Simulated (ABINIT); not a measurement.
# Band structure of HfS₂

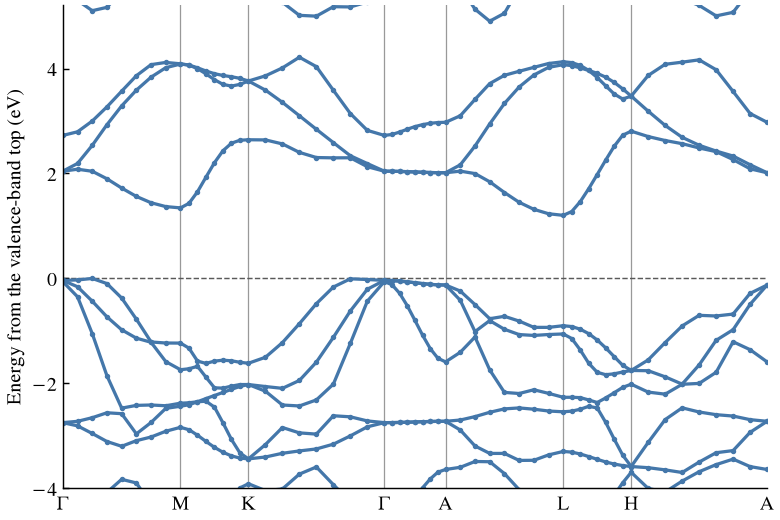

HfS₂ in the trigonal space group P3̄m1, with a = 3.640 Å and c = 6.056 Å. The plot shows bands computed with PBE in ABINIT (a plane-wave cutoff of 680 eV). Dots are the computed points. Zero is the top of the valence band.

Along this path the valence-band top lies between Γ and M (about 25 % of the way from Γ) and the conduction-band bottom at L. That makes an indirect gap of 1.20 eV. Vertical transitions start at 2.00 eV, between Γ and M (about 38 % of the way from Γ). Another maximum, between Γ and K (about 25 % of the way from Γ), lies only 7 meV lower. PBE as a rule gives too small a gap, so the measured one is probably larger. Spin–orbit coupling is left out; with Hf in the crystal it would split and shift some of these bands, gaps included.

| point | highest filled (eV) | lowest empty (eV) | difference (eV) |
| --- | --- | --- | --- |
| Γ | −0.04 | 2.04 | 2.08 |
| M | −1.23 | 1.34 | 2.58 |
| K | −1.62 | 2.64 | 4.26 |
| A | −0.12 | 2.01 | 2.14 |
| L | −0.90 | 1.20 | 2.10 |
| H | −1.75 | 2.81 | 4.56 |

Measured cost of this study's runs, whether or not they are used above (ABINIT, PBE, HfS2, 3 atoms, cutoff 25 Ha), all on 8 MPI ranks of Intel Xeon Platinum 8488C (Sapphire Rapids), shared host:

| run | k-mesh | wall time |
| --- | --- | --- |
| SCF | 6×6×4 | 6.7 s |
| bands | – | 9.4 s |

Each time is that of one step. Some steps read the files of earlier runs, which need not all be listed here.
